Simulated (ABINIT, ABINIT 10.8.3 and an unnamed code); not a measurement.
# CuI (Marshite): one GW calculation in two programs

Wanted: a cross-check of GW on CuI (Marshite) between programs and kinds of potentials.

Main program and level: ABINIT 10.8.3 and the unnamed code; PBE and many-body steps on it, plane waves.

The database entry behind the starting cell differs from later determinations by our own check (about 0.15 % long (mineral sample)), so it need not match the best structure at ambient conditions.

In doubt: a PseudoDojo file used here is known to give poor structures and forces, which bears on pressures, cells, forces and phonons.

**1. The structure**

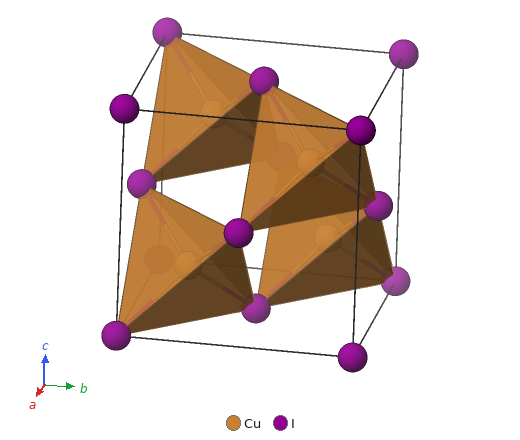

The starting structure, seen slightly off an axis (copper orange, iodine purple). This picture shows the conventional cell, with its axes. Bonds to atoms that aren't drawn are left out. Some periodic images of atoms are drawn too.

The cell and positions come from the Crystallography Open Database and are kept as given unless a step says otherwise. Spin-orbit coupling is left out unless a step names it.

**2. Empty states on the mesh, 4×4×4 mesh, 1033 bands**

This step: ABINIT 10.8.3; DFT, PBE, plane waves, norm-conserving pseudopotentials.

The sums over transitions need many empty states on a uniform mesh; this step solves for them.

File run.abi:

```
acell 3*1.0 Angstrom
rprim 
  0.000000000000 3.031500000000 3.031500000000
  3.031500000000 -0.000000000000 3.031500000000
  3.031500000000 3.031500000000 0.000000000000
ntypat 2
znucl 29 53
natom 2
typat 1 2
xred 
  0.250000000000 0.250000000000 0.250000000000
  0.000000000000 0.000000000000 0.000000000000
pp_dirpath "pseudos"
pseudos "Cu.upf, I.upf"
ecut 42
ngkpt 4 4 4
nshiftk 1
shiftk 0 0 0
kptopt 1
chksymbreak 0
irdden 1
istwfk *1
nband 1033
prtvol 0
optdriver 6
gwr_task "HDIAGO"
paral_kgb 0
occopt 1
indata_prefix "in"
outdata_prefix "out"
tmpdata_prefix "tmp"
```

Command:

```sh
$ OMP_NUM_THREADS=1 mpirun -n 8 abinit run.abi > log
```

Numbers of over 12 decimals in the logs are rounded to 6 here.

The program printed:

```text
.Version 10.8.3 of ABINIT. v10.8.2 released Aug 2026.

 Symmetries : space group F-4 3 m (#216); Bravais cF (face-center cubic)
[... echo of the input left out ...]
== DATASET  1 ==================================================================
-   mpi_nproc: 8, omp_nthreads: 1 (-1 if OMP is not activated)

--- !DatasetInfo
iteration_state: {dtset: 1, }
dimensions: {natom: 2, nkpt: 8, mband: 1033, nsppol: 1, nspinor: 1, nspden: 1, mpw: 4916, }
cutoff_energies: {ecut:  42.0, pawecutdg:  -1.0, }
[...]
Direct band gap semiconductor
 Fundamental gap:     1.093 (eV)
   VBM:     3.896 (eV) at k: [ 0.0000E+00,  0.0000E+00,  0.0000E+00]
   CBM:     4.989 (eV) at k: [ 0.0000E+00,  0.0000E+00,  0.0000E+00]
 Direct gap:         1.093 (eV) at k: [ 0.0000E+00,  0.0000E+00,  0.0000E+00]

== END DATASET(S) ==============================================================
================================================================================

 -outvars: echo values of variables after computation  --------
           etotal      0.0000000000E+00
            nband        1033
             nkpt           8
          spgroup         216
 [... the other variables as echoed above ...]

 Calculation completed.
```

This step gave:

| Property | Result |
| --- | --- |
| gap | 1.093 eV |
| k of the valence top | 0, 0, 0 |
| k of the conduction bottom | 0, 0, 0 |
| least direct gap | 1.093 eV |
| k points computed | 8 |
| lowest point of the top converged band, above the valence top | 387.5993 eV |

On this mesh the gap is 1.093 eV.

The density comes from a self-consistent run that is not shown.

**3. Screening, 4×4×4 mesh, 425 bands, screening to 283 eV**

The RPA dielectric matrix is built and inverted for each q.

This step: RPA screening on PBE, plane waves, norm-conserving pseudopotentials.

run.abi, as its differences from that of step 2:

```diff
@@ -20,10 +20,11 @@
 chksymbreak 0
-irdden 1
 istwfk *1
-nband 1033
-prtvol 0
-optdriver 6
-gwr_task "HDIAGO"
-paral_kgb 0
 occopt 1
+irdwfk 1
+optdriver 3
+nband 425
+ecuteps 10.4
+inclvkb 2
+awtr 1
+symchi 1
 indata_prefix "in"
```

The program printed:

```text
.Version 10.8.3 of ABINIT. v10.8.2 released Aug 2026.

 Symmetries : space group F-4 3 m (#216); Bravais cF (face-center cubic)
[... echo of the input left out ...]
== DATASET  1 ==================================================================
-   mpi_nproc: 8, omp_nthreads: 1 (-1 if OMP is not activated)

--- !DatasetInfo
iteration_state: {dtset: 1, }
dimensions: {natom: 2, nkpt: 8, mband: 425, nsppol: 1, nspinor: 1, nspden: 1, mpw: 4916, }
cutoff_energies: {ecut:  42.0, pawecutdg:  -1.0, }
electrons: {nelect:   2.60000000E+01, charge:   0.00000000E+00, occopt:   1.00000000E+00, tsmear:   1.00000000E-02, }

 SCREENING: Calculation of the susceptibility and dielectric matrices

 Based on a program developped by R.W. Godby, V. Olevano, G. Onida, and L. Reining.
 Incorporated in ABINIT by V. Olevano, G.-M. Rignanese, and M. Torrent.
.Using double precision arithmetic ; gwpc =  8

[... cell and pseudopotentials left out ...]
--------------------------------------------------------------------------------

 ==== K-mesh for the wavefunctions ====
 Number of points in the irreducible wedge :     8
[... list of points left out ...]
 Together with 24 symmetry operations and time-reversal symmetry
 yields    64 points in the full Brillouin Zone.

 ==== Q-mesh for the screening function ====
 Number of points in the irreducible wedge :     8
[... list of points left out ...]
 Together with 24 symmetry operations and time-reversal symmetry
 yields    64 points in the full Brillouin Zone.

 setmesh: FFT mesh size selected  =    36x   36x   36
          total number of points  =        46656

 vcoul_init : cutoff-mode = AUXILIARY_FUNCTION
 q-points for optical limit:   1
     1)      0.000010    0.000020    0.000030

- screening: taking advantage of time-reversal symmetry
- Maximum band index for partially occupied states nbvw = 13
- Remaining bands to be divided among processors   nbcw = 412
- Number of bands treated by each node ~51

 Number of electrons calculated from density =   26.0000; Expected =   26.0000
 average of density, n =  0.069147
 r_s =    1.5114
 omega_plasma =   25.3655 [eV]

 calculating chi0 at frequencies [eV] :
  1    0.000000E+00    0.000000E+00
  2    0.000000E+00    2.536545E+01

--------------------------------------------------------------------------------
  q-point number  1        q = ( 0.000000, 0.000000, 0.000000) [r.l.u.]
--------------------------------------------------------------------------------
[... chi0 elements left out ...]
 For q-point:  0.000010 0.000020 0.000030
  dielectric constant =  10.2149
  dielectric constant without local fields =  10.9047

  Average fulfillment of the sum rule on Im[epsilon] for q-point    1 :     83.51  [%]
[... wings left out ...]
  q-point number  2        q = ( 0.250000, 0.000000, 0.000000) [r.l.u.]
--------------------------------------------------------------------------------
[... chi0 elements left out ...]
  Average fulfillment of the sum rule on Im[epsilon] for q-point    2 :     90.29  [%]

 [... 6 further q-points ...]
```

This step gave:

```yaml
eps_infinity_with_local_fields_on_this_mesh_along_the_program_s_q_direction: 10.21
the_same_without_local_fields: 10.90
plasma_frequency: 25.37 eV
plane_waves_in_the_screening_matrix: 609
```

Local fields lower ε∞ by 6 %.

**4. ABINIT, norm-conserving, Godby-Needs plasmon pole**

The self-energy is evaluated for the states that the input lists, and the levels follow from it, in one-shot runs by the linearised quasiparticle equation.

This step: G0W0 on PBE, plane waves, norm-conserving pseudopotentials.

run.abi, as its differences from that of step 3:

```diff
@@ -23,8 +23,15 @@
 irdwfk 1
-optdriver 3
+optdriver 4
 nband 425
+gwcalctyp 0
+ecutsigx 42
+symsigma 1
+nkptgw 1
+kptgw 
+  0.0000000000 0.0000000000 0.0000000000
+bdgw 
+  11 17
 ecuteps 10.4
-inclvkb 2
-awtr 1
-symchi 1
+irdscr 1
+ppmodel 1
 indata_prefix "in"
```

The program printed:

```text
.Version 10.8.3 of ABINIT. v10.8.2 released Aug 2026.

 Symmetries : space group F-4 3 m (#216); Bravais cF (face-center cubic)
[... echo of the input left out ...]
== DATASET  1 ==================================================================
-   mpi_nproc: 8, omp_nthreads: 1 (-1 if OMP is not activated)

--- !DatasetInfo
iteration_state: {dtset: 1, }
dimensions: {natom: 2, nkpt: 8, mband: 425, nsppol: 1, nspinor: 1, nspden: 1, mpw: 4916, }
cutoff_energies: {ecut:  42.0, pawecutdg:  -1.0, }
electrons: {nelect:   2.60000000E+01, charge:   0.00000000E+00, occopt:   1.00000000E+00, tsmear:   1.00000000E-02, }

 SIGMA: Calculation of the GW corrections

 Based on a program developped by R.W. Godby, V. Olevano, G. Onida, and L. Reining.
 Incorporated in ABINIT by V. Olevano, G.-M. Rignanese, and M. Torrent.
.Using double precision arithmetic ; gwpc =  8

[... cell and pseudopotentials left out ...]
--------------------------------------------------------------------------------

 ==== K-mesh for the wavefunctions ====
 Number of points in the irreducible wedge :     8
[... list of points left out ...]
 Together with 24 symmetry operations and time-reversal symmetry
 yields    64 points in the full Brillouin Zone.

 ==== Q-mesh for screening function ====
 Number of points in the irreducible wedge :     8
[... list of points left out ...]
 Together with 24 symmetry operations and time-reversal symmetry
 yields    64 points in the full Brillouin Zone.

 vcoul_init : cutoff-mode = AUXILIARY_FUNCTION
 q-points for optical limit:   1
     1)      0.000010    0.000020    0.000030
 setmesh: FFT mesh size selected  =    48x   48x   48
          total number of points  =       110592

 Number of electrons calculated from density =   26.0000; Expected =   26.0000
 average of density, n =  0.069147
 r_s =    1.5114
 omega_plasma =   25.3655 [eV]

 === KS Band Gaps ===
  >>>> For spin  1
   Minimum direct gap =   1.0930 [eV], located at k-point      :   0.0000  0.0000  0.0000
   Fundamental gap    =   1.0930 [eV], Top of valence bands at :   0.0000  0.0000  0.0000
                                       Bottom of conduction at :   0.0000  0.0000  0.0000
 SIGMA fundamental parameters:
 PLASMON POLE MODEL  1
 number of plane-waves for SigmaX                 4909
 number of plane-waves for SigmaC and W            609
 number of plane-waves for wavefunctions          4909
 number of bands                                   425
 number of independent spin polarizations            1
 number of spinorial components                      1
 number of k-points in IBZ                           8
 number of q-points in IBZ                           8
 number of symmetry operations                      24
 number of k-points in BZ                           64
 number of q-points in BZ                           64
 number of frequencies for dSigma/dE                 9
 frequency step for dSigma/dE [eV]                0.25
 number of omega for Sigma on real axis              0
 max omega for Sigma on real axis  [eV]           0.00
 zcut for avoiding poles [eV]                     0.10

 EPSILON^-1 parameters (SCR file):
 dimension of the eps^-1 matrix on file            609
 dimension of the eps^-1 matrix used               609
 number of plane-waves for wavefunctions          4909
 number of bands                                   425
 number of q-points in IBZ                           8
 number of frequencies                               2
 number of real frequencies                          1
 number of imag frequencies                          1

 matrix elements of self-energy operator (all in [eV])

 Perturbative Calculation

--- !SelfEnergy_ee
iteration_state: {dtset: 1, }
kpoint     : [   0.000,    0.000,    0.000, ]
spin       : 1
KS_gap     :    1.093
QP_gap     :    1.569
Delta_QP_KS:    0.476
data: !SigmaeeData |
     Band     E0 <VxcDFT>   SigX SigC(E0)      Z dSigC/dE  Sig(E)    E-E0       E
       11   3.896 -24.676 -30.022   4.811   0.744  -0.344 -25.075  -0.398   3.498
       12   3.896 -24.676 -30.022   4.811   0.744  -0.344 -25.075  -0.398   3.498
       13   3.896 -24.676 -30.022   4.811   0.744  -0.344 -25.075  -0.398   3.498
       14   4.989  -9.943  -5.712  -4.136   0.810  -0.235  -9.865   0.078   5.067
       15   8.755  -9.970  -5.573  -4.272   0.804  -0.244  -9.870   0.100   8.855
       16   8.755  -9.970  -5.573  -4.272   0.804  -0.244  -9.870   0.100   8.855
       17   8.755  -9.970  -5.573  -4.272   0.804  -0.244  -9.870   0.100   8.855

== END DATASET(S) ==============================================================
================================================================================

 -outvars: echo values of variables after computation  --------
           etotal      0.0000000000E+00
            nband         425
             nkpt           8
          spgroup         216
 [... the other variables as echoed above ...]

 Calculation completed.
```

This step gave:

| Item | Value |
| --- | --- |
| G0W0 gap on the points computed | 1.569 eV |
| starting gap on the mesh | 1.093 eV |
| k of the valence top | 0, 0, 0 |
| k of the conduction bottom | 0, 0, 0 |
| Z at the valence top | 0.744 |
| Z at the conduction bottom | 0.81 |
| least direct G0W0 gap on the computed points | 1.569 eV |

The gap on the mesh goes from 1.09 eV to 1.57 eV, a correction of +0.48 eV.

**5. The unnamed code, norm-conserving, Godby-Needs plasmon pole**

This step: unnamed code; G0W0 on PBE, plane waves, norm-conserving pseudopotentials.

G0W0 replaces the xc potential by the self-energy, built once from these orbitals. Only a window of levels is corrected, while the sums run over the empty bands that the input names.

File input.yaml:

```yaml
crystal:
  lattice:
    - [0.0, 3.0315, 3.0315]
    - [3.0315, 0.0, 3.0315]
    - [3.0315, 3.0315, 0.0]
  atoms:
    - { symbol: Cu, position: [0.25, 0.25, 0.25] }
    - { symbol: I, position: [0.0, 0.0, 0.0] }
kpoints:
  mp_grid: { grid: [4, 4, 4] }
hamiltonian:
  xc: pbe
  pseudopotentials: { kind: nc, accuracy: standard }
scf:
  occupations: { method: fixed }
gw:
  n_empty_bands: 412
  ecut_chi: 283.0
  qp_bands: [v2, c2]
  qp_kpoints: [[0.0, 0.0, 0.0]]
  screening: { model: godby_needs }
  pair_densities: pseudo
  plasmon_pole_fit_frequency: 25.3655
basis:
  ecutwfc: 1142.88
```

Command:

```sh
$ dft run input.yaml --threads 8 --pin off --max-ram 14745MiB --backend cpu --events-out ev --progress --plain --runs-dir out
```

The program printed:

```text
Warning: basis.ecutwfc = 1142.88 eV is below the records' recommended 1251.723767 eV, and the density's cutoff is lower with it unless basis.ecutrho_ratio is high enough to keep the records' density cutoff: compare with a run at a higher cutoff
Engine: dft, aarch64-unknown-linux-gnu
Pseudopotentials: kind: nc
Pseudopotential: Cu, nc, valence charge 19, recommended cutoff 1251.723767 eV (normal), Cu.nc.paw (PseudoDojo's, or run here from an input of PseudoDojo's; its table is named by hamiltonian.pseudopotentials.accuracy)
Pseudopotential: I, nc, valence charge 7, recommended cutoff 952.398519 eV (normal), I.nc.paw (PseudoDojo's, or run here from an input of PseudoDojo's; its table is named by hamiltonian.pseudopotentials.accuracy)
Functional definition: PBE
  parameter kappa = 0.804
  parameter beta = 0.066725
  exchange = pbe_x(kappa = kappa, mu = beta*pi^2/3)
  correlation = pbe_c(beta = beta)
Crystal: 2 atoms, lattice volume = 55.719 Å³
Basis set: ecut = 1142.88 eV, 4909 PW (Γ)
Bands: 17, of which v1, the nominal top of the filled ones, is band 13 counted from 1 (12 counted from 0)
Symmetry: 24 space group operations
Space group: F-43m (ITA 216), of the structure as read, at distance tolerance 3.8e-5 Å
k-points: 8 of 64 (time reversal used)
Non-local potential: Cu, projectors of the file, l = 0: 2, l = 1: 2, l = 2: 2
Non-local potential: I, projectors of the file, l = 0: 2, l = 1: 2, l = 2: 2, l = 3: 2
Initial density: superposition of atomic densities (chi_scale 0.1, normalization cell, long waves kept (reshape's long-wave potential 0.00 eV rms))
Initial wavefunctions: pseudopotential atomic-orbital guess
Functional: x = pbe(κ = 0.804, μ = 0.219515), c = pbe(β = 0.066725)
SCF iter   1: F=—  HF=-5512.098975 eV  |F-HF|=—  |Δ(HF+E_count)|=         —  Δρ=4.00e-2  dr2=8.11e-1  ethr=3.10e-3  ⟨swp⟩=5.9  Hψ=636  notcnv=0  defer=11
preconditioner: auto → none  [insulator: Δε(μ)=1.397 eV  Ē_g=9.319 eV  n_scr=14 (ndim 8)  ℏωp=21.1 eV  f_vac=0.061  ε∞_Penn≈6.1]
SCF iter   2: F=—  HF=-5512.042181 eV  |F-HF|=—  |Δ(HF+E_count)|=   5.68e-2  Δρ=4.33e-2  dr2=7.47e-1  ethr=3.10e-3  ⟨swp⟩=4.0  Hψ=346  notcnv=0  defer=11
SCF iter   3: F=—  HF=-5511.895140 eV  |F-HF|=—  |Δ(HF+E_count)|=   1.47e-1  Δρ=8.31e-3  dr2=2.76e-2  ethr=2.87e-3  ⟨swp⟩=2.1  Hψ=260  notcnv=0  defer=11
SCF iter   4: F=—  HF=-5511.891230 eV  |F-HF|=—  |Δ(HF+E_count)|=   3.91e-3  Δρ=1.84e-3  dr2=8.61e-4  ethr=1.06e-4  ⟨swp⟩=2.9  Hψ=280  notcnv=0  defer=12
SCF iter   5: F=—  HF=-5511.891423 eV  |F-HF|=—  |Δ(HF+E_count)|=   1.93e-4  Δρ=3.36e-4  dr2=2.26e-5  ethr=3.31e-6  ⟨swp⟩=2.0  Hψ=220  notcnv=0  defer=12
SCF iter   6: F=—  HF=-5511.891449 eV  |F-HF|=—  |Δ(HF+E_count)|=   2.59e-5  Δρ=5.50e-5  dr2=7.54e-7  ethr=8.68e-8  ⟨swp⟩=2.2  Hψ=214  notcnv=0  defer=11
SCF iter   7: F=-5511.891450 eV  HF=-5511.891450 eV  |F-HF|=9.05e-9  |Δ(HF+E_count)|=   4.13e-7  Δρ=9.74e-6  dr2=1.66e-8  ethr=3.85e-10  ⟨swp⟩=6.5  Hψ=624  notcnv=0
SCF 1 converged in 7 iterations: F = -5511.891450 eV  dr2 = 1.66e-8
NSCF: frozen V_eff on 8 k-points
G₀W₀ screening: q 1/8
[... further progress lines ...]
NSCF: frozen V_eff on 1 k-points
SCF converged after 7 iterations
Free energy (F): -5511.891450 eV
Harris-Foulkes:  -5511.891450 eV  (|F-HF|=9.05e-9)
Internal energy: -5511.891450 eV  (E = F + TS)
E sigma→0 (E₀):  -5511.891450 eV
Fermi energy:    6.852958 eV
--- Per-component energies (eV) ---
  E_band       = -525.869257
  E_kinetic    = 2467.391844
  E_local      = -6387.429456  (includes V_loc(G=0)·N_el)
  E_nonlocal   = -863.266181
  E_hartree    = 2501.263659
  E_xc         = -744.281535
  E_vxc        = -745.087931  (∫ρ·V_xc dr)
  E_ewald      = -2485.569782
  E_smearing   = -0.000000  (= −TS)
  E_closure    = -0.000000  (closes the sum)
  Σ components = -5511.891450   (vs F -5511.891450, Δ=0.00e0)
--- Band table (eV; the first three rows and the last of 8) ---
  k-point 0: bands = [... 9 lower, 5.0036, 6.8530, 6.8530, 6.8530, 7.9421, 11.7075, 11.7075, 11.7075]
  k-point 1: bands = [... 9 lower, 4.9949, 5.5829, 6.4817, 6.4817, 9.0784, 12.2643, 12.2643, 12.3057]
  k-point 2: bands = [... 9 lower, 5.0330, 5.0795, 6.1429, 6.1429, 8.9664, 12.2537, 12.2537, 14.2220]
  k-point 7: bands = [... 9 lower, 4.9545, 5.0870, 5.2593, 5.5980, 11.3124, 11.4927, 12.8403, 13.2295]
--- G₀W₀: ω_p = 25.3655 eV, 64 q-points, 412 empty bands' worth ---
  eigenvalues of the whole cell's RPA ε∞ on this k-mesh (on a slab, of 1 + 4πα/V) = 9.6194, 9.6194, 9.6194; static W/v taken at q = 0 is 0.103957
  GN-PPA: 11766796/23182905 pairs with Re ω̃² < 0 across q-mesh
  bands read: the sum over 425 bands ends inside a degenerate multiplet in 2 slots, whose members it reads at an even weight; the widest, k=0: bands 424 to 426 (counted from 1) at 2/3 each
    ik  band        ε_KS         Σx   Σc(E_QP)       V_xc       Z   E_QP_lin       E_QP  E_QP is
     0    12      6.8530   -30.0747     4.9612   -24.6024  0.7483     6.3396     6.3419  root
     0    13      6.8530   -30.0747     4.9612   -24.6024  0.7483     6.3396     6.3419  root
     0    14      7.9421    -5.7322    -4.2157    -9.9704  0.8073     7.9646     7.9646  root
     0    15     11.7075    -5.5936    -4.3335    -9.9862  0.8000    11.7666    11.7666  root
```

It took 52 s on 8 threads; peak memory 5.2 GiB.

Reading the cycles: dr2 is the Hartree energy of the density residual (eV), the measure of convergence; HF is the Harris–Foulkes estimate of the energy, which meets the free energy F at convergence.

Numbers from this step:

```yaml
g0w0_gap_on_the_points_computed: 1.623 eV
starting_gap_on_the_mesh: 1.089 eV
z_at_the_valence_top: 0.7483
z_at_the_conduction_bottom: 0.8073
k_of_the_valence_top: 0, 0, 0
k_of_the_conduction_bottom: 0, 0, 0
gap_by_the_linearised_equation: 1.625 eV
```

Against G0W0 in ABINIT (4×4×4 mesh, 425 bands, screening to 283 eV, Godby-Needs plasmon pole), the gap moves by +0.054 eV.

(Continued in part 2 of 2.)

[Paths, hosts, dates, memory and timing lines, banners, echoed tables and standing remarks are left out of the program output.]

[Logs are printed without paths, hosts, clocks, repeated set-up lines and the standing remarks that a program may print on its own settings, such as how far it seeks lower states.]

[Runs of the session that timed out or met a known fault of the program may be left out.]

[Hosts, paths, dates, database ids (printed as entryN), source tags and the programs' standing remarks are cut or masked in the printed files.]

[G0W0 gaps are taken among the corrected bands and points alone; a level outside them can change the order at an edge.]

[Where the unnamed code stands beside ABINIT at settings called matched, ABINIT's density can come from a denser mesh and the files from another edition; pairs whose starting gaps differed by over 0.03 eV were left out, so agreement reads better than it is.]
